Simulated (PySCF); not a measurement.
# Run report: CHF3, polarizability calculation

- system: CHF3
- method: BHLYP/def2-SVPD, RKS (PySCF 2.14.0)

The geometry comes from this level: GFN2-xTB.

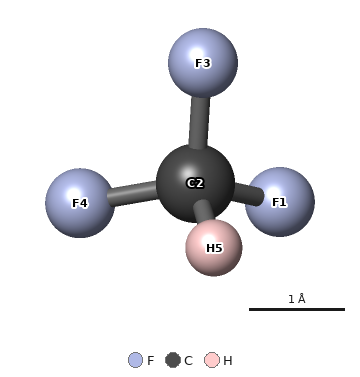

*The structure (ball-and-stick view, seen at a tilt; atoms are numbered from 1 in the order of the input).*

**The input (job.py)**
```python
# FC(F)F
import numpy
from pyscf import gto, dft
from pyscf.prop.polarizability import rks
from rdkit import Chem

rd = Chem.MolFromMolFile('mol.sdf', removeHs=False, sanitize=False)
xyz = rd.GetConformer().GetPositions()
geom = [(a.GetSymbol(), tuple(x)) for a, x in zip(rd.GetAtoms(), xyz)]
for s, x in geom:
    print('%-2s %12.6f %12.6f %12.6f' % (s, *x))

mol = gto.M(
    atom=geom,
    basis='def2-svpd',
    verbose=4,
    charge=0,
    max_memory=1860,
)

calc0 = dft.RKS(mol, xc='bhandhlyp')
calc0.kernel()

e_tot = calc0.e_tot
print('Final energy', e_tot)
pol = rks.Polarizability(calc0)
alpha = pol.polarizability()
print('isotropic polarizability %.4f bohr^3' % (numpy.trace(alpha) / 3))
alpha_w = pol.polarizability_with_freq(freq=0.0428)
```

**File mol.sdf**
```

     RDKit          3D

  5  4  0  0  0  0  0  0  0  0999 V2000
   -0.6677   -0.3324    1.0751 F   0  0  0  0  0  0  0  0  0  0  0  0
    0.0190    0.0546    0.0068 C   0  0  0  0  0  0  0  0  0  0  0  0
    1.0424   -0.7749   -0.1574 F   0  0  0  0  0  0  0  0  0  0  0  0
   -0.7713   -0.0388   -1.0564 F   0  0  0  0  0  0  0  0  0  0  0  0
    0.3776    1.0915    0.1320 H   0  0  0  0  0  0  0  0  0  0  0  0
  2  1  1  0
  3  2  1  0
  4  2  1  0
  5  2  1  0
M  END
$$$$
```

Hardware: 1 thread of Arm Neoverse V1, 24 GiB of memory available, shared host.

Launch command:
```bash
OMP_NUM_THREADS=1 python job.py
```

**The program's output**
```
F     -0.667700    -0.332400     1.075100
C      0.019000     0.054600     0.006800
F      1.042400    -0.774900    -0.157400
F     -0.771300    -0.038800    -1.056400
H      0.377600     1.091500     0.132000

PySCF version 2.14.0

[INPUT] num. atoms = 5
[INPUT] num. electrons = 34
[INPUT] charge = 0
[INPUT] spin (= nelec alpha-beta = 2S) = 0
[INPUT] symmetry False subgroup None
[INPUT] Mole.unit = angstrom
[INPUT] Symbol           X                Y                Z      unit          X                Y                Z       unit  Magmom
[INPUT]  1 F     -0.667700000000  -0.332400000000   1.075100000000 AA   -1.261770133372  -0.628144963805   2.031644556520 Bohr   0.0
[INPUT]  2 C      0.019000000000   0.054600000000   0.006800000000 AA    0.035904796367   0.103179046401   0.012850137647 Bohr   0.0
[INPUT]  3 F      1.042400000000  -0.774900000000  -0.157400000000 AA    1.969850512247  -1.464348773925  -0.297442892007 Bohr   0.0
[INPUT]  4 F     -0.771300000000  -0.038800000000  -1.056400000000 AA   -1.457545759877  -0.073321373633  -1.996306677991 Bohr   0.0
[INPUT]  5 H      0.377600000000   1.091500000000   0.132000000000 AA    0.713560584636   2.062636064963   0.249443848443 Bohr   0.0

nuclear repulsion = 134.275042186549
number of shells = 39
number of NR pGTOs = 139
number of NR cGTOs = 97
basis = def2-svpd
ecp = {}

******** <class 'pyscf.dft.rks.RKS'> ********
method = RKS
initial guess = minao
damping factor = 0
level_shift factor = 0
DIIS = <class 'pyscf.scf.diis.CDIIS'>
diis_start_cycle = 1
diis_space = 8
diis_damp = 0
SCF conv_tol = 1e-09
SCF conv_tol_grad = None
SCF max_cycles = 50
direct_scf = True
direct_scf_tol = 1e-13
XC library pyscf.dft.libxc version 7.0.0
    S. Lehtola, C. Steigemann, M. J.T. Oliveira, and M. A.L. Marques.,  SoftwareX 7, 1–5 (2018)
XC functionals = bhandhlyp
    Defined through Gaussian implementation.
radial grids:
    Treutler-Ahlrichs [JCP 102, 346 (1995); DOI:10.1063/1.469408] (M4) radial grids

becke partition: Becke, JCP 88, 2547 (1988); DOI:10.1063/1.454033
pruning grids: <function nwchem_prune>
grids dens level: 3
symmetrized grids: False
atomic radii adjust function: <function treutler_atomic_radii_adjust>
small_rho_cutoff = 0
Set gradient conv threshold to 3.16228e-05
Initial guess from minao.
tot grids = 66712
init E= -338.366047042196
  HOMO = -0.430842284124729  LUMO = 0.0422969569881939  gap/eV = 12.87477
cycle= 1 E= -337.749511924891  delta_E= 0.617  |g|= 0.808  |ddm|= 2.35
  HOMO = -0.4831179988143  LUMO = 0.0156963042786336  gap/eV = 13.57343
cycle= 2 E= -337.748513862473  delta_E= 0.000998  |g|= 0.866  |ddm|=  1.2
  HOMO = -0.501528557434471  LUMO = 0.0398559666873677  gap/eV = 14.73182
cycle= 3 E= -337.867709367791  delta_E= -0.119  |g|= 0.045  |ddm|= 0.626
  HOMO = -0.490268205819395  LUMO = 0.0425250589363282  gap/eV = 14.49804
cycle= 4 E= -337.868048307419  delta_E= -0.000339  |g|= 0.0146  |ddm|= 0.0465
  HOMO = -0.492724935330891  LUMO = 0.0423592598848224  gap/eV = 14.56038
cycle= 5 E= -337.868094155927  delta_E= -4.58e-05  |g|= 0.00138  |ddm|= 0.0149
  HOMO = -0.492670060199115  LUMO = 0.042322885495679  gap/eV = 14.55790
cycle= 6 E= -337.868094804295  delta_E= -6.48e-07  |g|= 0.000197  |ddm|= 0.00281
  HOMO = -0.492692325625179  LUMO = 0.0423208768667198  gap/eV = 14.55845
cycle= 7 E= -337.868094823211  delta_E= -1.89e-08  |g|= 6.79e-05  |ddm|= 0.000385
  HOMO = -0.492688447603173  LUMO = 0.0423223326189239  gap/eV = 14.55838
cycle= 8 E= -337.868094823902  delta_E= -6.91e-10  |g|= 3.69e-05  |ddm|= 6.52e-05
  HOMO = -0.492686202301384  LUMO = 0.0423231851098356  gap/eV = 14.55835
cycle= 9 E= -337.868094824137  delta_E= -2.35e-10  |g|= 2.31e-06  |ddm|= 2.76e-05
  HOMO = -0.492686265903481  LUMO = 0.0423232432659812  gap/eV = 14.55835
```

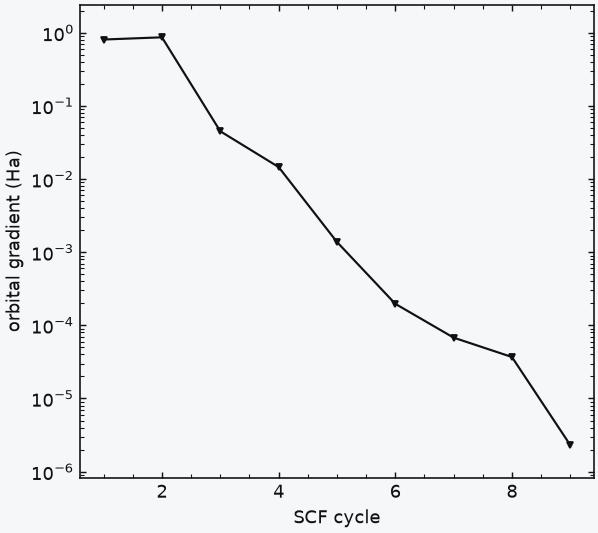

*Convergence of the self-consistent field: orbital gradient against the SCF cycle.*

The residual falls almost steadily, with no more than small rises.

```
Extra cycle  E= -337.868094824138  delta_E= -1.36e-12  |g|= 1.52e-06  |ddm|= 3.47e-06
converged SCF energy = -337.868094824138
Final energy -337.8680948241382
Isotropic polarizability 17.3367392072
Polarizability anisotropy 0.702500164407
isotropic polarizability 17.3367 bohr^3
```

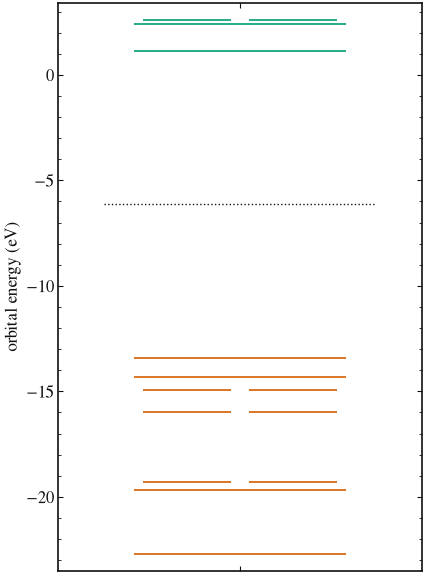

*Orbital energies near the frontier; the dotted line parts filled from empty levels, and levels within 0.02 eV of each other stand side by side.*

Highest filled −13.41 eV, lowest empty 1.15 eV, 14.56 eV apart.

**Key numbers**

| quantity | value |
| --- | --- |
| outcome | converged |
| total energy | −337.868095 hartree |
| basis functions | 97 |
| HOMO | −13.41 eV |
| LUMO | 1.15 eV |
| dipole moment | 1.73 D |
| wall time | 2.3 min |
| peak memory | 0.54 GiB |
